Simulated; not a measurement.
**AlSiH4 (doublet): correlated methods under varied settings**

What do other methods and options give for AlSiH4 (doublet) at this geometry, and how long do they take?

Computed with an electronic-structure code, Gaussian basis. Level: the settings change from run to run.

15 further runs of the same task are left out: 4 that didn't finish, 11 set aside as unsound or not needed. Runs told in other sessions of the task aren't counted.

### Step 1. What is computed

The geometry is a PBE0/def2-TZVP stationary point (not a proven minimum).

6 atoms, charge 0, spin multiplicity 2.

Atoms are counted from 1 here; the program's logs count them from 0.

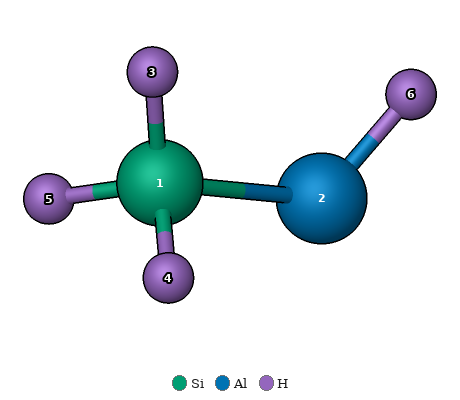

The structure; silicon teal, aluminium blue, hydrogen purple; atoms are numbered from 1 in the order of the file.

### Step 2. CCSD on ROHF/def2-SVP

File in.yaml:

```yaml
crystal:
  periodic: [false, false, false]
  atoms:
    - {symbol: Si, position_ang: [0.000000, 0.049312, 1.158451]}
    - {symbol: Al, position_ang: [0.000000, -0.101211, -1.313837]}
    - {symbol: H, position_ang: [0.000000, 1.430438, 1.723316]}
    - {symbol: H, position_ang: [1.198904, -0.658842, 1.694066]}
    - {symbol: H, position_ang: [-1.198904, -0.658842, 1.694066]}
    - {symbol: H, position_ang: [0.000000, 1.222494, -2.220719]}
basis:
  gaussian: {orbitals: def2-SVP}
magnetization: {spin_polarized: false, initial_magnetization: 1}
correlation: {method: ccsd, electrons: outside_noble_gas}
scf: {omitted_lower_state_checks: [cluster_reference]}
```

Launch:

```
$ dft run in.yaml --threads 1 --pin off --events-out ev --progress --plain --max-ram 2393MiB
```

The log of the run (excerpt; [...] marks lines left out):

```text
Functional definition: HF
  name "HF"
  cite "Fock, Z. Phys. 61, 126 (1930) doi:10.1007/BF01340294"
  parent pbe
[...]
533 factors; integrals over basis functions are off by at most 1.2e-3 eV
[...]
mean field -14502.47450995 eV, -532.9561081105 hartree, gradient 2.5e-6 eV, S^2 0.750000; 2 other end points of the search recorded, 0 dependent functions left out
10 core orbitals not correlated: weight in the atoms' cores, before any rotation towards them, 1.000 or more for the frozen orbitals, at most 0.000 for the correlated occupied ones
reference -14502.47450995 eV, -532.9561081105 hartree; 6, 5 occupied and 40, 41 virtual orbitals, 533 factors
second order -4.13718211 eV of doubles, -0.01733770 eV of singles
cycle   1  -4.93130488 eV  change   -7.8e-1 eV  update   7.0e-2
[...]
cycle  11  -5.23620034 eV  change    2.6e-7 eV  update   7.8e-6
Total energy: -14507.71071029 eV, -533.1485349238 hartree
Checks for a lower state left out: cluster_reference
```

Wall time 0.81 s (1 thread of INTEL XEON PLATINUM 8581C at 2.30GHz, shared host).

From the report: correlation -5.2362 eV; T1 0.018; largest double amplitude 0.04.

### Step 3. CCSDT on ROHF/STO-3G

Edit in.yaml of step 2 so:

```diff
@@ -10,5 +10,5 @@
 basis:
-  gaussian: {orbitals: def2-SVP}
+  gaussian: {orbitals: STO-3G}
 magnetization: {spin_polarized: false, initial_magnetization: 1}
-correlation: {method: ccsd, electrons: outside_noble_gas}
-scf: {omitted_lower_state_checks: [cluster_reference]}
+correlation: {method: ccsdt, electrons: valence}
+output: {forces: true}
```

The command is unchanged.

The log of the run (excerpt; [...] marks lines left out):

```text
Functional definition: HF
  name "HF"
  cite "Fock, Z. Phys. 61, 126 (1930) doi:10.1007/BF01340294"
  parent pbe
[...]
376 factors; integrals over basis functions are off by at most 2.6e-8 eV
[...]
mean field -14336.49625396 eV, -526.8565197070 hartree, gradient 1.2e-6 eV, S^2 0.750000; 2 other end points of the search recorded, 0 dependent functions left out
determinant -14336.49625396 eV, -526.8565197070 hartree, with singles and doubles -14339.02392723 eV, -526.9494099861 hartree
determinant -14333.09166931 eV, -526.7314035288 hartree, with singles and doubles -14336.03406906 eV, -526.8395347249 hartree
10 core orbitals not correlated: weight in the atoms' cores, before any rotation towards them, 0.999 or more for the frozen orbitals, at most 0.000 for the correlated occupied ones
reference -14336.49625396 eV, -526.8565197070 hartree; 6, 5 occupied and 6, 7 virtual orbitals, 376 factors
second order -1.66581337 eV of doubles, -0.01339679 eV of singles
cycle   1  -2.21047231 eV  change   -5.3e-1 eV  update   6.7e-2
[...]
cycle  14  -2.56298663 eV  change    4.9e-7 eV  update   3.7e-7
[...]
Total energy: -14339.05924060 eV, -526.9507077286 hartree
Atom 0 at     0.000000     0.049312     1.158451 Å, force     0.000000     0.002310    -1.321644 eV/Å
Atom 1 at     0.000000    -0.101211    -1.313837 Å, force     0.000000     0.819328     0.670371 eV/Å
Atom 2 at     0.000000     1.430438     1.723316 Å, force    -0.000000    -0.886571    -0.128283 eV/Å
Atom 3 at     1.198904    -0.658842     1.694066 Å, force    -0.775313     0.475619    -0.090782 eV/Å
Atom 4 at    -1.198904    -0.658842     1.694066 Å, force     0.775313     0.475619    -0.090782 eV/Å
Atom 5 at     0.000000     1.222494    -2.220719 Å, force     0.000000    -0.886304     0.961120 eV/Å
Dipole moment:     0.000000    -0.248190    -0.379186 e Å
```

Wall time 1.1 s (1 thread of INTEL XEON PLATINUM 8581C at 2.30GHz, shared host).

From the report: correlation -2.5630 eV; T1 0.013; largest double amplitude 0.06.

### Step 4. CCSDT(Q) on UHF/6-31G

Edit in.yaml of step 3 so:

```diff
@@ -10,5 +10,6 @@
 basis:
-  gaussian: {orbitals: STO-3G}
-magnetization: {spin_polarized: false, initial_magnetization: 1}
-correlation: {method: ccsdt, electrons: valence}
-output: {forces: true}
+  gaussian: {orbitals: 6-31G}
+magnetization: {spin_polarized: true, initial_magnetization: 1}
+correlation: {method: ccsdt_q, electrons: outside_noble_gas}
+accuracy: high
+scf: {omitted_lower_state_checks: [cluster_reference]}
```

Launched as before.

The log of the run (excerpt; [...] marks lines left out):

```text
Functional definition: HF
  name "HF"
  cite "Fock, Z. Phys. 61, 126 (1930) doi:10.1007/BF01340294"
  parent pbe
[...]
803 factors; integrals over basis functions are off by at most 3.5e-9 eV
[...]
mean field -14504.69719949 eV, -533.0377904442 hartree, gradient 2.1e-8 eV, S^2 0.752458; 2 other end points of the search recorded, 0 dependent functions left out
10 core orbitals not correlated: weight in the atoms' cores, before any rotation towards them, 1.000 or more for the frozen orbitals, at most 0.000 for the correlated occupied ones
reference -14504.69719949 eV, -533.0377904442 hartree; 6, 5 occupied and 18, 19 virtual orbitals, 803 factors
second order -2.20169487 eV of doubles, -0.00000000 eV of singles
cycle   1  -2.75275678 eV  change   -5.5e-1 eV  update   6.9e-2
[...]
cycle  24  -3.10827480 eV  change   5.4e-10 eV  update  5.2e-10
perturbative correction -0.00179817 eV, -0.0000660817 hartree
Total energy: -14507.80727246 eV, -533.1520835179 hartree
Checks for a lower state left out: cluster_reference
```

Wall time 5.5 s (1 thread of INTEL XEON PLATINUM 8581C at 2.30GHz, shared host).

From the report: ⟨S²⟩ of the determinant 0.752 (pure doublet: 0.75); correlation -3.1101 eV; T1 0.012; largest double amplitude 0.04.

### Step 5. BCCD on UHF/cc-pVDZ

Edit in.yaml of step 4 so:

```diff
@@ -10,6 +10,7 @@
 basis:
-  gaussian: {orbitals: 6-31G}
+  gaussian: {orbitals: cc-pVDZ}
 magnetization: {spin_polarized: true, initial_magnetization: 1}
-correlation: {method: ccsdt_q, electrons: outside_noble_gas}
+correlation: {method: bccd, electrons: outside_noble_gas}
 accuracy: high
 scf: {omitted_lower_state_checks: [cluster_reference]}
+output: {forces: true}
```

The command is unchanged.

The log of the run (excerpt; [...] marks lines left out):

```text
Functional definition: HF
  name "HF"
  cite "Fock, Z. Phys. 61, 126 (1930) doi:10.1007/BF01340294"
  parent pbe
[...]
1272 factors; integrals over basis functions are off by at most 3.6e-9 eV
[...]
mean field -14507.13346227 eV, -533.1273214500 hartree, gradient 1.8e-8 eV, S^2 0.756598; 2 other end points of the search recorded, 0 dependent functions left out
10 core orbitals not correlated: weight in the atoms' cores, before any rotation towards them, 1.000 or more for the frozen orbitals, at most 0.000 for the correlated occupied ones
reference -14507.13346227 eV, -533.1273214500 hartree; 6, 5 occupied and 40, 41 virtual orbitals, 1272 factors
second order -4.17548953 eV of doubles, -0.00000000 eV of singles
cycle   1  -4.99750867 eV  change   -8.2e-1 eV  update   7.3e-2
[...]
cycle  23  -5.30086151 eV  change   6.1e-10 eV  update   1.3e-9
[...]
Total energy: -14512.43432378 eV, -533.3221245176 hartree
Atom 0 at     0.000000     0.049312     1.158451 Å, force    -0.000000    -0.008223     0.123344 eV/Å
Atom 1 at     0.000000    -0.101211    -1.313837 Å, force    -0.000000     0.010568    -0.204162 eV/Å
Atom 2 at     0.000000     1.430438     1.723316 Å, force    -0.000000     0.085070     0.016398 eV/Å
Atom 3 at     1.198904    -0.658842     1.694066 Å, force     0.082857    -0.045116     0.043819 eV/Å
Atom 4 at    -1.198904    -0.658842     1.694066 Å, force    -0.082857    -0.045116     0.043819 eV/Å
Atom 5 at     0.000000     1.222494    -2.220719 Å, force     0.000000     0.002816    -0.023218 eV/Å
Dipole moment:     0.000000    -0.058140    -0.111822 e Å
Checks for a lower state left out: cluster_reference
```

Wall time 13 s (1 thread of INTEL XEON PLATINUM 8581C at 2.30GHz, shared host); peak memory 0.47 GiB.

From the report: ⟨S²⟩ of the determinant 0.757 (pure doublet: 0.75); correlation -5.3009 eV; largest double amplitude 0.04.

### Step 6. CCSDT on UHF/6-31G*

Edit in.yaml of step 5 so:

```diff
@@ -10,7 +10,5 @@
 basis:
-  gaussian: {orbitals: cc-pVDZ}
+  gaussian: {orbitals: "6-31G*"}
 magnetization: {spin_polarized: true, initial_magnetization: 1}
-correlation: {method: bccd, electrons: outside_noble_gas}
+correlation: {method: ccsdt, electrons: outside_noble_gas, diis_vectors: 2}
 accuracy: high
-scf: {omitted_lower_state_checks: [cluster_reference]}
-output: {forces: true}
```

The command is unchanged.

The log of the run (excerpt; [...] marks lines left out):

```text
Functional definition: HF
  name "HF"
  cite "Fock, Z. Phys. 61, 126 (1930) doi:10.1007/BF01340294"
  parent pbe
[...]
956 factors; integrals over basis functions are off by at most 3.8e-9 eV
[...]
mean field -14506.25710855 eV, -533.0951160450 hartree, gradient 2.9e-8 eV, S^2 0.754853; 3 other end points of the search recorded, 0 dependent functions left out
determinant -14506.25710855 eV, -533.0951160450 hartree, with singles and doubles -14510.40539360 eV, -533.2475627089 hartree
determinant -14504.65202813 eV, -533.0361304276 hartree, with singles and doubles -14508.96955819 eV, -533.1947967305 hartree
10 core orbitals not correlated: weight in the atoms' cores, before any rotation towards them, 1.000 or more for the frozen orbitals, at most 0.000 for the correlated occupied ones
reference -14506.25710855 eV, -533.0951160450 hartree; 6, 5 occupied and 30, 31 virtual orbitals, 956 factors
second order -3.18390879 eV of doubles, -0.00000000 eV of singles
cycle   1  -3.83696257 eV  change   -6.5e-1 eV  update   7.7e-2
[...]
cycle  35  -4.28442853 eV  change   1.8e-10 eV  update   1.1e-9
Total energy: -14510.54153708 eV, -533.2525658894 hartree
```

Wall time 12 s (1 thread of INTEL XEON PLATINUM 8581C at 2.30GHz, shared host).

From the report: ⟨S²⟩ of the determinant 0.755 (pure doublet: 0.75); correlation -4.2844 eV; T1 0.018; largest double amplitude 0.04.

### Step 7. CCSDT(Q)/B on ROHF/STO-3G

Edit in.yaml of step 6 so:

```diff
@@ -10,5 +10,4 @@
 basis:
-  gaussian: {orbitals: "6-31G*"}
-magnetization: {spin_polarized: true, initial_magnetization: 1}
-correlation: {method: ccsdt, electrons: outside_noble_gas, diis_vectors: 2}
-accuracy: high
+  gaussian: {orbitals: STO-3G}
+magnetization: {spin_polarized: false, initial_magnetization: 1}
+correlation: {method: ccsdt_q_b, electrons: all}
```

Same command.

The log of the run (excerpt; [...] marks lines left out):

```text
Functional definition: HF
  name "HF"
  cite "Fock, Z. Phys. 61, 126 (1930) doi:10.1007/BF01340294"
  parent pbe
[...]
376 factors; integrals over basis functions are off by at most 2.6e-8 eV
[...]
mean field -14336.49625396 eV, -526.8565197070 hartree, gradient 1.2e-6 eV, S^2 0.750000; 2 other end points of the search recorded, 0 dependent functions left out
determinant -14336.49625396 eV, -526.8565197070 hartree, with singles and doubles -14339.28348683 eV, -526.9589486254 hartree
determinant -14333.09166931 eV, -526.7314035288 hartree, with singles and doubles -14336.27794198 eV, -526.8484968897 hartree
reference -14336.49625396 eV, -526.8565197070 hartree; 16, 15 occupied and 6, 7 virtual orbitals, 376 factors
second order -1.94574656 eV of doubles, -0.01372227 eV of singles
cycle   1  -2.47157163 eV  change   -5.1e-1 eV  update   6.6e-2
[...]
cycle  12  -2.83332717 eV  change   -1.5e-6 eV  update   2.9e-6
perturbative correction -0.00116831 eV, -0.0000429346 hartree
Total energy: -14339.33074944 eV, -526.9606854945 hartree
```

It took 25 s on 1 thread of INTEL XEON PLATINUM 8581C at 2.30GHz, shared host; peak memory 1 GiB.

From the report: correlation -2.8345 eV; T1 0.008; largest double amplitude 0.06.

### Step 8. All runs side by side

Where basis and cores are those of an earlier UCCSDT(Q)/cc-pVDZ run (-14512.6002 eV), and the records show the same count of frozen orbitals and kind of state, the miss against it is given; a blank cell means that this couldn't be shown.

```tsv
level	correlated	functions	energy (eV)	from UCCSDT(Q) (meV)	time
CCSD on ROHF/def2-SVP	outside noble gas	56	-14507.7107		0.81 s
CCSDT on ROHF/STO-3G	valence	22	-14339.0592		1.1 s
CCSDT(Q) on UHF/6-31G	outside noble gas	34	-14507.8073		5.5 s
BCCD on UHF/cc-pVDZ	outside noble gas	56	-14512.4343	165.9	13 s
CCSDT on UHF/6-31G*	outside noble gas	46	-14510.5415		12 s
CCSDT(Q)/B on ROHF/STO-3G	all	22	-14339.3307		25 s
```

### Step 9. What came out

```
quantity                            value
    runs                                6
quickest    CCSD on ROHF/def2-SVP, 0.81 s
 slowest  CCSDT(Q)/B on ROHF/STO-3G, 25 s
```

**Reading.** Total energies in different bases, with other cores or another treatment of relativity can't be set against each other. CCSDT(Q)/B on ROHF/STO-3G took 30 times as long as CCSD on ROHF/def2-SVP; the jobs differ in more than the method.

Hardware for the timed runs behind this: one thread of Intel Xeon Platinum 8581C. The machines were shared with other jobs. The program was a development build.
